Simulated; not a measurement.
# Ti5W: a closer look at a trial structure, part 3 of 3

Aim: for this structure of Ti5W, see whether it has a gap, which orbitals make up the states near it and how charge is shared, tighten the relaxation, test it by its phonons and see how the gap depends on the level of theory.

DFT PBE, scalar-relativistic, plane waves, PAW.

## Step 4: A further run, with the input changed

Contents of input.yaml:

```yaml
crystal:
  lattice:
    - [1.5798115163, -2.3204687069, 0.0]
    - [1.5798115163, 2.3204687069, 0.0]
    - [0.0, 0.0, 13.9496306184]
  atoms:
    - { symbol: Ti, position: [0.0, 0.0, 0.8308674155] }
    - { symbol: Ti, position: [0.5, 0.5, 0.6577228617] }
    - { symbol: Ti, position: [0.5, 0.5, 0.3422771383] }
    - { symbol: Ti, position: [0.0, 0.0, 0.1691325845] }
    - { symbol: Ti, position: [0.5, 0.5, 0.0] }
    - { symbol: W, position: [0.0, 0.0, 0.5] }
basis:
  ecutwfc: 420
  ecutrho_ratio: 2
kpoints:
  mp_grid: { grid: [14, 14, 4] }
hamiltonian:
  xc: pbe
scf:
  occupations: { method: fermi_dirac, width: 0.15 }
  max_iter: 50
output:
  forces: true
  eigenvalues: true
  stress: true
```

The run is started by

```sh
dft run input.yaml --threads 1 --pin off --max-ram 2560MiB --backend cpu --events-out ev --progress --plain --runs-dir out
```

The program printed (excerpt; [...] marks lines left out):

```text
Warning: basis.ecutrho_ratio = 2 (ecutrho = 840 eV) is below the records' recommended 1680 eV
settings of this run that can trade accuracy for cost: basis.ecutrho_ratio < 4. Do not mix this run's numbers with those of runs without the same settings; the input reference describes each key
Warning: RAYON_NUM_THREADS=1 ignored (pool sized by the plan → 1); use --threads N
band count auto-derived: 46 (N_el = 74.0; filled up to band 37; 45 by the electrons, moments and atoms)
[...]
Pseudopotentials: kind: paw
[...]
  atom   5  Ti     0.00000000     0.00000000     0.00000000
  atom   6  W      0.00000000     0.00000000     0.00000000
[...]
--- Stress (GPa, compression-positive) ---
        0.014687       0.000000       0.000000
        0.000000       0.010135       0.000000
        0.000000       0.000000       0.012414
  P = ⅓ Tr σ = 0.0124 GPa (0.124 kbar)
--- Band table (eV; the first three rows and the last of 171) ---
[...]
settings of this run that can trade accuracy for cost: basis.ecutrho_ratio < 4. Do not mix this run's numbers with those of runs without the same settings; the input reference describes each key
```

It took 2.4 min on 1 thread of Intel Xeon at 2.50GHz (Skylake/Cascade Lake), shared host; peak memory 0.86 GiB.

## Step 5: A look at that input

The program finished normally, with warnings (cutoff below recommended). Its log warns: «basis.ecutrho_ratio = 2 (ecutrho = 840 eV) is below the records' recommended 1680 eV»

The suspect setting: basis.ecutrho_ratio is 2. What could go wrong: density grid too coarse. Here it did no harm, as the sound run's energy shows (within 1 meV an atom).

To undo it: delete basis.ecutrho_ratio (the default then holds).

```csv
run,ending,energy change,pressure (GPa),gap (eV),force (eV/Å),cycles,time
step 3,converged,0,0.0,0.00,0.00,43,12 min
altered,converged,-0.4 meV/atom,0.0,0.00,0.00,7,2.4 min
```

Changing the numerical grids leaves the energy as it was (-0.4 meV/atom).

## Step 6: Phonons at the zone centre

Contents of input.yaml:

```yaml
crystal:
  lattice:
    - [1.5798115163, -2.3204687069, 0.0]
    - [1.5798115163, 2.3204687069, 0.0]
    - [0.0, 0.0, 13.9496306184]
  atoms:
    - { symbol: Ti, position: [0.0, 0.0, 0.8308674155] }
    - { symbol: Ti, position: [0.5, 0.5, 0.6577228617] }
    - { symbol: Ti, position: [0.5, 0.5, 0.3422771383] }
    - { symbol: Ti, position: [0.0, 0.0, 0.1691325845] }
    - { symbol: Ti, position: [0.5, 0.5, 0.0] }
    - { symbol: W, position: [0.0, 0.0, 0.5] }
basis:
  ecutwfc: 420
kpoints:
  mp_grid: { grid: [14, 14, 4] }
hamiltonian:
  xc: pbe
scf:
  occupations: { method: fermi_dirac, width: 0.15 }
output:
  eigenvalues: true
phonons:
  method: dfpt
  eigenvectors: true
```

The run is started by

```sh
dft run input.yaml --threads 1 --pin off --max-ram 2560MiB --backend cpu --events-out ev --progress --plain --runs-dir out
```

The program printed:

```text
Warning: RAYON_NUM_THREADS=1 ignored (pool sized by the plan → 1); use --threads N
band count auto-derived: 46 (N_el = 74.0; filled up to band 37; 45 by the electrons, moments and atoms)
zone centre: on kpoints.mp_grid the ground state, and the responses unless they are solved on pairs of k-points, stand on 171 of the mesh's 784 k-points, reduced under 4 symmetry operations, with k and −k counted as one. Each operation leaves every solved displacement unchanged or reverses it
[... 9 set-up lines as earlier in the session ...]
Crystal: 6 atoms, lattice volume = 102.276 Å³
Basis set: ecut = 420 eV, 1993 PW (Γ), exchange–correlation on 40×40×192 points (8 copies of the dense FFT grid, shifted against one another)
Bands: 46, of which v1, the nominal top of the filled ones, is band 37 counted from 1 (36 counted from 0)
[... 1 set-up line as earlier in the session ...]
k-points: 171 of 784 (irreducible under 4 space group operations, time reversal used)
[... 8 set-up lines as earlier in the session ...]
SCF iter   1: F=—  HF=-22883.183191 eV  |F-HF|=—  |Δ(HF+E_count)|=         —  Δρ=1.16e-2  dr2=1.99e0  ethr=1.77e-3  ⟨swp⟩=4.4  Hψ=58908  notcnv=0
automatic band count: the SCF goes on with 55 bands, as 46 were too few: they end inside the smearing window of the response
preconditioner: auto → Kerker (q_TF=auto, 2.585 Å⁻¹)  [metal: Δε(μ)=0.002 eV  Ē_g=3.926 eV  σ=0.150 eV  W_gap=0.00  n_scr=30 (ndim 8)  ℏωp=18.7 eV  f_vac=0.000  D(μ)=11.79/eV (n_scr^D=152)]
SCF iter   2: F=—  HF=-22883.163927 eV  |F-HF|=—  |Δ(HF+E_count)|=   1.93e-2  Δρ=5.41e-3  dr2=4.11e-1  ethr=1.77e-3  ⟨swp⟩=1.0  Hψ=10944  notcnv=0
SCF iter   3: F=—  HF=-22883.158598 eV  |F-HF|=—  |Δ(HF+E_count)|=   5.33e-3  Δρ=7.17e-4  dr2=8.11e-4  ethr=5.55e-4  ⟨swp⟩=1.0  Hψ=9405  notcnv=0
SCF iter   4: F=—  HF=-22883.158571 eV  |F-HF|=—  |Δ(HF+E_count)|=   2.73e-5  Δρ=1.53e-4  dr2=1.84e-5  ethr=1.10e-6  ⟨swp⟩=1.8  Hψ=10364  notcnv=0
SCF iter   5: F=—  HF=-22883.158571 eV  |F-HF|=—  |Δ(HF+E_count)|=   4.97e-7  Δρ=4.03e-5  dr2=1.97e-6  ethr=2.49e-8  ⟨swp⟩=2.7  Hψ=16715  notcnv=0
SCF iter   6: F=—  HF=-22883.158571 eV  |F-HF|=—  |Δ(HF+E_count)|=   5.25e-7  Δρ=9.08e-6  dr2=1.16e-7  ethr=2.66e-9  ⟨swp⟩=2.2  Hψ=11235  notcnv=0
SCF iter   7: F=—  HF=-22883.158571 eV  |F-HF|=—  |Δ(HF+E_count)|=   6.14e-9  Δρ=1.56e-6  dr2=3.91e-9  ethr=1.56e-10  ⟨swp⟩=2.1  Hψ=11801  notcnv=0
SCF iter   8: F=—  HF=-22883.158571 eV  |F-HF|=—  |Δ(HF+E_count)|=  1.56e-10  Δρ=3.69e-7  dr2=1.00e-10  ethr=5.28e-12  ⟨swp⟩=2.7  Hψ=15018  notcnv=0
SCF iter   9: F=-22883.158571 eV  HF=-22883.158571 eV  |F-HF|=0.00e0  |Δ(HF+E_count)|=  1.46e-11  Δρ=9.23e-8  dr2=7.09e-12  ethr=1.00e-12  ⟨swp⟩=5.6  Hψ=34425  notcnv=0
the search or the solves at the SCF's close seem to have found levels that the self-consistency loop had missed (the run counts 3). By its estimate they hold under 1e-12 electrons; where the run keeps them, the occupations were computed again with them
SCF 1 converged in 9 iterations: F = -22883.158571 eV  dr2 = 7.09e-12
DFPT response loops at Γ: preconditioner auto → Kerker (q_TF=auto, 2.585 Å⁻¹) (partly filled bands, converged f_vac=0.000); β = 1.00, the filter's whole step (`scf.mixing.beta` (0.50) is not read by the response loops under this deck's `scf.mixing.preconditioner`; to damp them name `kerker` or `kerker_dos`, under which they read `scf.mixing.beta`, and type it under 1.00, their step now; both keys bind the ground state too); Broyden in place of MSR1
the run's response loops start from zero, take more passes and end by a threshold: the memory limit or budget leaves too little room for the subspace of the ground state's own states beside the solves, or none could be made (phonons.method)
```

It took 37 min on 1 thread of Intel Xeon at 2.50GHz (Skylake/Cascade Lake), shared host.

Time ran out before the run ended; nothing from it is used below.

## Step 7: The same geometry with LDA

Contents of input.yaml:

```yaml
crystal:
  lattice:
    - [1.5625829515, -2.326764035, 0.0]
    - [1.5625829515, 2.326764035, 0.0]
    - [0.0, 0.0, 13.9888006135]
  atoms:
    - { symbol: Ti, position: [0.0, 0.0, 0.8309447206] }
    - { symbol: Ti, position: [0.5, 0.5, 0.6577730836] }
    - { symbol: Ti, position: [0.5, 0.5, 0.3422269164] }
    - { symbol: Ti, position: [0.0, 0.0, 0.1690552794] }
    - { symbol: Ti, position: [0.5, 0.5, 0.0] }
    - { symbol: W, position: [0.0, 0.0, 0.5] }
basis:
  ecutwfc: 420
kpoints:
  mp_grid: { grid: [14, 14, 4] }
  band_path:
    path:
      - [[0.0, 0.0, 0.0], [-0.5, 0.5, 0.0], [-0.36275128, 0.63724872, 0.0]]
      - [[0.36275128, 0.36275128, 0.0], [0.0, 0.0, 0.0], [0.0, 0.0, 0.5], [0.36275128, 0.36275128, 0.5]]
      - [[-0.36275128, 0.63724872, 0.5], [-0.5, 0.5, 0.5], [-0.5, 0.5, 0.0]]
      - [[0.0, 0.0, 0.0], [0.0, 0.5, 0.0], [0.0, 0.5, 0.5], [0.0, 0.0, 0.5], [-0.5, 0.5, 0.5]]
    npoints: 14
hamiltonian:
  xc: lda
scf:
  occupations: { method: gaussian, width: 0.1 }
  n_extra_bands: 15
output:
  forces: true
  stress: true
  eigenvalues: true
  populations: true
  dos: { projected: true, de: 0.02, nscf_kmesh: { grid: [17, 17, 5] } }
  bader: true
```

The run is started by

```sh
dft run input.yaml --threads 1 --pin off --max-ram 2560MiB --backend cpu --events-out ev --progress --plain --runs-dir out
```

The program printed:

```text
Warning: RAYON_NUM_THREADS=1 ignored (pool sized by the plan → 1); use --threads N
scf.n_extra_bands = 15 over 37 filled bands (N_el = 74.0): the run solves 52 bands
[... 4 set-up lines as earlier in the session ...]
Functional definition: SPW92
  exchange = slater_x
  correlation = pw_c
Crystal: 6 atoms, lattice volume = 101.720 Å³
Basis set: ecut = 420 eV, 1997 PW (Γ)
Bands: 52, of which v1, the nominal top of the filled ones, is band 37 counted from 1 (36 counted from 0)
[... 2 set-up lines as earlier in the session ...]
k-points: 171 of 784
[... 3 set-up lines as earlier in the session ...]
PAW frozen core: Ti, regenerated for the run's functional, and the local potential with it (the file was generated under x = pbe(κ = 0.804, μ = 0.2195149727645171), c = pbe(β = 0.06672455060314922))
PAW frozen core: W, regenerated for the run's functional, and the local potential with it (the file was generated under x = pbe(κ = 0.804, μ = 0.2195149727645171), c = pbe(β = 0.06672455060314922))
[... 4 set-up lines as earlier in the session ...]
Functional: x = slater, c = lda
SCF iter   1: F=—  HF=-22380.890594 eV  |F-HF|=—  |Δ(HF+E_count)|=         —  Δρ=1.46e-2  dr2=2.30e0  ethr=1.77e-3  ⟨swp⟩=4.3  Hψ=30600  notcnv=0  defer=1
preconditioner: auto → Kerker (q_TF=auto, 2.587 Å⁻¹)  [metal: Δε(μ)=0.001 eV  Ē_g=3.631 eV  σ=0.100 eV  W_gap=0.01  n_scr=30 (ndim 8)  ℏωp=18.8 eV  f_vac=0.000  D(μ)=12.27/eV (n_scr^D=164)]
SCF iter   2: F=—  HF=-22380.863874 eV  |F-HF|=—  |Δ(HF+E_count)|=   2.67e-2  Δρ=6.92e-3  dr2=4.27e-1  ethr=1.77e-3  ⟨swp⟩=1.0  Hψ=10260  notcnv=0
SCF iter   3: F=—  HF=-22380.857162 eV  |F-HF|=—  |Δ(HF+E_count)|=   6.71e-3  Δρ=1.13e-3  dr2=1.47e-3  ethr=5.77e-4  ⟨swp⟩=1.0  Hψ=7770  notcnv=0  defer=8
SCF iter   4: F=—  HF=-22380.857015 eV  |F-HF|=—  |Δ(HF+E_count)|=   1.47e-4  Δρ=1.61e-4  dr2=2.10e-5  ethr=1.99e-6  ⟨swp⟩=2.0  Hψ=9203  notcnv=0  defer=8
SCF iter   5: F=—  HF=-22380.857013 eV  |F-HF|=—  |Δ(HF+E_count)|=   2.21e-6  Δρ=4.97e-5  dr2=3.62e-6  ethr=2.84e-8  ⟨swp⟩=2.0  Hψ=13179  notcnv=0  defer=26
SCF iter   6: F=—  HF=-22380.857013 eV  |F-HF|=—  |Δ(HF+E_count)|=   4.15e-7  Δρ=1.44e-5  dr2=2.58e-7  ethr=4.90e-9  ⟨swp⟩=2.1  Hψ=12211  notcnv=0  defer=27
SCF iter   7: F=-22380.857013 eV  HF=-22380.857013 eV  |F-HF|=3.42e-9  |Δ(HF+E_count)|=   4.14e-8  Δρ=2.22e-6  dr2=5.42e-9  ethr=1.35e-10  ⟨swp⟩=8.5  Hψ=32352  notcnv=0
SCF 1 converged in 7 iterations: F = -22380.857013 eV  dr2 = 5.42e-9
NSCF: frozen V_eff on 158 k-points
NSCF: frozen V_eff on 243 k-points
SCF converged after 7 iterations
Free energy (F): -22380.857013 eV
Harris-Foulkes:  -22380.857013 eV  (|F-HF|=3.42e-9)
Internal energy: -22380.795260 eV  (E = F + TS)
E sigma→0 (E₀):  -22380.826136 eV
Entropy (-TS):   -0.061753 eV (-10.292 meV/atom)
Fermi energy:    14.315538 eV
--- Per-component energies (eV) ---
  E_band       = -884.930390
  E_kinetic    = 1812.476459
  E_local      = -4920.170383  (includes V_loc(G=0)·N_el)
  E_nonlocal   = 68.646033
  E_hartree    = 1994.699161
  E_xc         = -747.195956
  E_vxc        = -845.701891  (∫ρ·V_xc dr)
  E_paw        = -13305.285062  (= ΣΔE_a)
  E_vpaw       = -989.577799  (= ΣTr[D̂ρ^β])
  E_aug_tail   = 0.000450  (compensation charges beyond the density's cutoff)
  E_ewald      = -7285.878867
  E_core_change = 1.912905  (= ΣΔE_core)
  E_smearing   = -0.061753  (= −TS)
  E_closure    = 0.000000  (closes the sum)
  Σ components = -22380.857013   (vs F -22380.857013, Δ=0.00e0)
--- Forces (eV/Å), atoms counted from 1 ---
  atom   1  Ti     0.00000000     0.00000000     0.03110188
  atom   2  Ti     0.00000000    -0.00000000    -0.21445419
  atom   3  Ti     0.00000000     0.00000000     0.21445419
  atom   4  Ti     0.00000000    -0.00000000    -0.03110188
  atom   5  Ti    -0.00000000    -0.00000000     0.00000000
  atom   6  W     -0.00000000     0.00000000     0.00000000
  max |Σ_I F_I| component: 3.82e-17 eV/Å
--- Stress (GPa, compression-positive) ---
       -9.856863       0.000000      -0.000000
        0.000000      -9.570318      -0.000000
       -0.000000      -0.000000      -9.686367
  P = ⅓ Tr σ = -9.7045 GPa (-97.045 kbar)
--- Band table (eV; the first three rows and the last of 171) ---
  k-point 0: bands = ["-58.9817", "-41.5950", "-41.5604", "-41.5144", "-41.4883", "-41.4784", "-23.2666", "-22.8965", "-22.7465", "-18.3999", "-18.2528", "-18.0600", "-17.9446", "-17.9300", "-17.8860", "-17.8225", "-17.8136", "-17.7960", "-17.7705", "-17.7371", "-17.7352", "-17.7280", "-17.7110", "-17.7110", "7.1854", "8.8170", "9.3328", "10.3333", "11.1734", "11.5452", "12.7863", "14.0424", "14.3105", "14.4790", "14.5132", "14.6292", "14.7298", "14.8920", "14.9237", "14.9308", "14.9808", "15.3008", "15.5299", "15.9095", "16.1898", "16.3473", "16.4904", "16.6263", "16.6328", "16.7311", "16.8595", "17.2336"]
  k-point 1: bands = ["-58.9817", "-41.5950", "-41.5603", "-41.5146", "-41.4878", "-41.4787", "-23.2666", "-22.8966", "-22.7465", "-18.4021", "-18.2441", "-18.0767", "-17.9302", "-17.9298", "-17.8853", "-17.8245", "-17.8181", "-17.7936", "-17.7714", "-17.7371", "-17.7352", "-17.7280", "-17.7110", "-17.7110", "7.1898", "8.7318", "9.4860", "10.2985", "11.0244", "11.6458", "12.7863", "14.0989", "14.2918", "14.5074", "14.5303", "14.6598", "14.6978", "14.8126", "14.9140", "14.9333", "15.0888", "15.2784", "15.4393", "15.7800", "16.3465", "16.4180", "16.5140", "16.5884", "16.6865", "16.7364", "16.8377", "17.2156"]
  k-point 2: bands = ["-58.9817", "-41.5950", "-41.5602", "-41.5149", "-41.4873", "-41.4790", "-23.2666", "-22.8966", "-22.7465", "-18.4043", "-18.2345", "-18.0925", "-17.9304", "-17.9162", "-17.8847", "-17.8263", "-17.8234", "-17.7913", "-17.7724", "-17.7371", "-17.7352", "-17.7280", "-17.7110", "-17.7110", "7.1943", "8.6685", "9.6394", "10.2408", "10.9117", "11.7108", "12.7863", "14.1642", "14.2776", "14.5092", "14.5923", "14.6049", "14.7155", "14.7786", "14.9215", "14.9436", "15.1689", "15.2350", "15.3335", "15.7015", "16.3503", "16.5001", "16.6489", "16.6732", "16.7417", "16.7935", "16.8091", "16.8160"]
  k-point 170: bands = ["-58.8922", "-41.4521", "-41.4258", "-41.3882", "-41.3621", "-41.3590", "-23.6824", "-23.2351", "-23.0983", "-18.4653", "-18.4196", "-18.3736", "-18.3333", "-18.3027", "-18.2072", "-18.1744", "-18.1215", "-18.0808", "-18.0589", "-18.0173", "-17.9919", "-17.9714", "-17.8500", "-17.7872", "10.0402", "10.8500", "11.5699", "12.0381", "12.2390", "12.3675", "12.6000", "12.6838", "13.0020", "13.1391", "13.3607", "14.4720", "14.7856", "14.8293", "15.6757", "15.7415", "15.9367", "16.0718", "16.3999", "16.6455", "17.6532", "17.8170", "17.8513", "18.1127", "18.1522", "18.2705", "18.3256", "18.3721"]
--- Löwdin populations: 6 sites ---
  site symbol       q [e]
     0     Ti     11.8871
     1     Ti     11.8039
     2     Ti     11.8039
     3     Ti     11.8871
     4     Ti     11.8884
     5      W     14.0446
  spilling = 0.009257 (of n_electrons = 74.000000)
--- Bader charges: 6 sites ---
  site symbol  charge [e]  shift [e]
     0     Ti     -0.0296     0.0000
     1     Ti      0.4281     0.0017
     2     Ti      0.4281     0.0017
     3     Ti     -0.0296     0.0000
     4     Ti      0.0024     0.0000
     5      W     -0.7994     0.0034
  estimated error of the sums over rays = 3.6e-4 e
```

It took 5.2 min on 1 thread of Intel Xeon at 2.50GHz (Skylake/Cascade Lake), shared host; peak memory 1.1 GiB.

By site:

```csv
atom,Löwdin electrons,Bader charge (e),Bader volume (Å³)
Ti1,11.89,-0.03,17.6
Ti2,11.80,+0.43,14.5
Ti3,11.80,+0.43,14.5
Ti4,11.89,-0.03,17.6
Ti5,11.89,+0.00,17.2
W6,14.04,-0.80,20.3
```

The Löwdin counts miss 0.68 of the 74 electrons, which the atomic orbitals do not span, so they are no charges.

From bands.tsv, the levels nearest the Fermi level at the path's corners, in eV from the Fermi level:

```
point  band 33  band 34  band 35  band 36  band 37  band 38  band 39  band 40
    Γ    -0.01     0.16     0.20     0.31     0.41     0.58     0.61     0.61
    Y    -1.70    -0.97    -0.45    -0.43     0.35     0.71     1.08     1.67
   C0    -1.07    -0.78    -0.78    -0.54    -0.51    -0.50    -0.08     0.38
   Σ0    -1.07    -0.78    -0.78    -0.54    -0.51    -0.50    -0.08     0.38
    Γ    -0.01     0.16     0.20     0.31     0.41     0.58     0.61     0.61
    Z    -0.04     0.19     0.28     0.29     0.40     0.46     0.61     0.63
   A0    -0.98    -0.87    -0.70    -0.55    -0.44    -0.34    -0.33    -0.17
   E0    -0.98    -0.87    -0.70    -0.55    -0.44    -0.34    -0.33    -0.17
    T    -1.31    -1.18    -0.95     0.16     0.47     0.51     1.36     1.43
    Y    -1.70    -0.97    -0.45    -0.43     0.35     0.71     1.08     1.67
    Γ    -0.01     0.16     0.20     0.31     0.41     0.58     0.61     0.61
    S    -0.76    -0.64    -0.59    -0.56    -0.17    -0.02     0.87     0.92
    R    -0.65    -0.59    -0.57    -0.53     0.03     0.17     0.25     0.29
    Z    -0.04     0.19     0.28     0.29     0.40     0.46     0.61     0.63
    T    -1.31    -1.18    -0.95     0.16     0.47     0.51     1.36     1.43
```

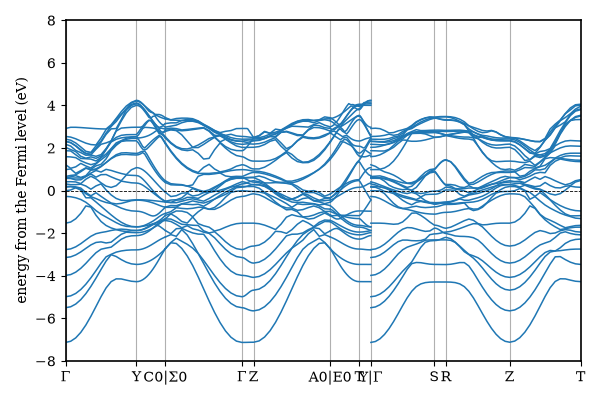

Bands along the path. Deeper bands lie below the window drawn.

States per cell in windows of 1 eV, from dos.tsv and pdos.tsv (zero at the Fermi level):

| from | to | total | Ti 4s | Ti 3d | W 5d |
| --- | --- | --- | --- | --- | --- |
| -7 | -6 | 0.22 | 0.07 | 0.00 | 0.01 |
| -6 | -5 | 0.43 | 0.21 | 0.01 | 0.02 |
| -5 | -4 | 1.27 | 0.55 | 0.10 | 0.29 |
| -4 | -3 | 2.69 | 0.99 | 0.47 | 0.97 |
| -3 | -2 | 4.35 | 1.17 | 1.82 | 1.15 |
| -2 | -1 | 6.75 | 0.60 | 4.36 | 1.52 |
| -1 | 0 | 10.30 | 0.32 | 8.23 | 1.12 |
| 0 | 1 | 8.57 | 0.42 | 6.91 | 0.47 |
| 1 | 2 | 4.32 | 0.05 | 3.64 | 0.46 |

The solved bands begin to run out at 2.3 eV, so nothing above is shown.

Below -7 eV lie 48 or so more states.

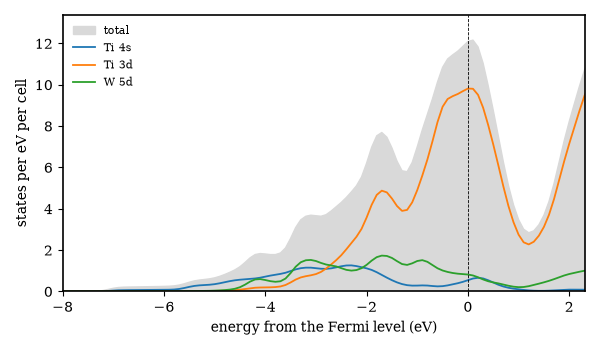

Total and projected density of states, smoothed over about 0.40 eV.

## Step 8: Comparison of the levels of theory

```csv
level,gap (eV),pressure (GPa),CPU time,against the first
PBE,0.00,0.0,5.5 min,× 1
LDA,0.00,-9.7,5.2 min,× 0.94
```

All at the geometry relaxed with the first.

## Step 9: Summary of results

The summary covers parts 1 to 3.

| quantity | value |
| --- | --- |
| gap | none (metal) |
| states at the Fermi level | 12.47 per eV per cell |
| Bader charges | Ti -0.04 to +0.49, W -0.91 e |
| gap (LDA) | none (metal) |
| states at the Fermi level (LDA) | 12.93 per eV per cell |
| Bader charges (LDA) | Ti -0.03 to +0.43, W -0.80 e |

What this shows: It comes out metallic. Of the projected weight within 0.25 eV of the Fermi level, the largest part is Ti 3d (87 %). Bader charges go up to 0.9 e. All levels find a metal. At this fixed cell LDA gives -9.7 GPa, so it would relax to a smaller volume. Spin-orbit coupling is left out, which matters for the bands of W.
